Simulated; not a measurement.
# Ge_La in La₂O₃: formation energy and charge states

Ge on a La site (Ge_La) in La₂O₃ (P3̄m1), in a supercell of 90 atoms. The energies are PBEsol results of an electronic-structure code. Formation energies are given with chemical potentials of the pure elements. For La that is the La-rich limit. Other conditions shift all charge states alike, by an amount that depends on the compounds of Ge too. Each straight piece belongs to one charge state, whose charge is the slope; dots mark the transition levels.

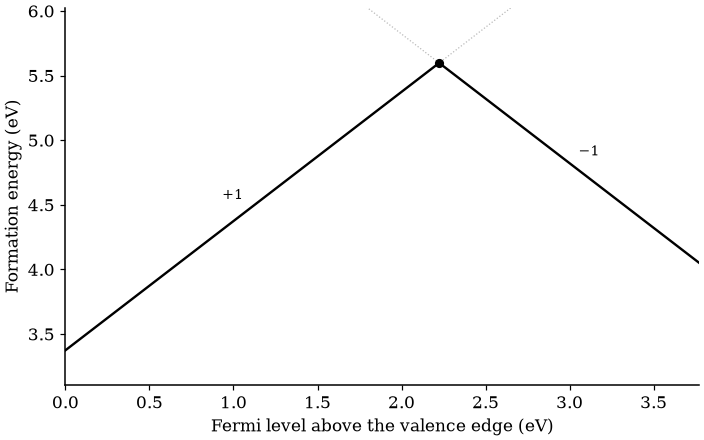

**Which charge state is the lowest with the Fermi level 3.0 eV above the valence edge, and what does the defect cost there?** −1, at 4.82 eV.

**Where is the level ε(+1/−1)?** 2.22 eV above the valence edge, which is 1.55 eV below the conduction edge.

**Does it act as a donor or an acceptor when the Fermi level is in the middle of the gap?** As a donor: it is positively charged.

Charge states from +1 to −1 were run. Charged states carry corrections for the periodic images and the potential's zero, of up to 0.22 eV. PBEsol gives a gap of 3.77 eV, probably less than the measured one, and it can misplace deep levels by an eV or more. Ge is taken from the pure element. If one of its compounds is more stable under these conditions, the defect costs more, by the same amount in every charge state.

Values given without a source come from calculations.

Wall times in the study that this comes from, which may hold more runs than are used here, all on 4 threads of Arm Neoverse V2, shared host:

| run | level | formula | atoms | charge | k-mesh | cutoff | runs | wall time |
| --- | --- | --- | --- | --- | --- | --- | --- | --- |
| relaxation of atoms | PBEsol | La35GeO54 | 90 | -1 | 1×1×1 | 420 eV | 1 | 5.8 min |
| relaxation of atoms | PBEsol, spin-polarised | La35GeO54 | 90 | 0 | 1×1×1 | 420 eV | 1 | 13 min |
| relaxation of atoms | PBEsol | La35GeO54 | 90 | +1 | 1×1×1 | 420 eV | 1 | 6.6 min |
| relaxation of atoms | PBEsol | La2O3 | 90 | 0 | 1×1×1 | 420 eV | 1 | 44 s |
| SCF and bands | PBEsol | La2O3 | 5 | 0 | 8×8×5 | 420 eV | 2 | 4 s each |
| SCF, from a saved state | PBEsol | La35GeO54 | 90 | -1 | 2×2×2 | 420 eV | 1 | 5.7 min |
| SCF, from a saved state | PBEsol, spin-polarised | La35GeO54 | 90 | 0 | 2×2×2 | 420 eV | 2 | 13 to 14 min each |
| SCF and fields at the nuclei, from a saved state | PBEsol, spin-polarised | La35GeO54 | 90 | 0 | 2×2×2 | 420 eV | 1 | 9.4 min |
| SCF, from a saved state | PBEsol | La35GeO54 | 90 | +1 | 2×2×2 | 420 eV | 1 | 5.5 min |
| SCF | PBEsol | La2O3 | 90 | 0 | 2×2×2 | 420 eV | 1 | 1.8 min |
| place-levels (post-processing) | PBEsol | La35GeO54 | 90 | 0 | – | – | 1 | 0.35 s |

Each time is that of one step. Some steps read the files of earlier runs, which need not all be listed here.
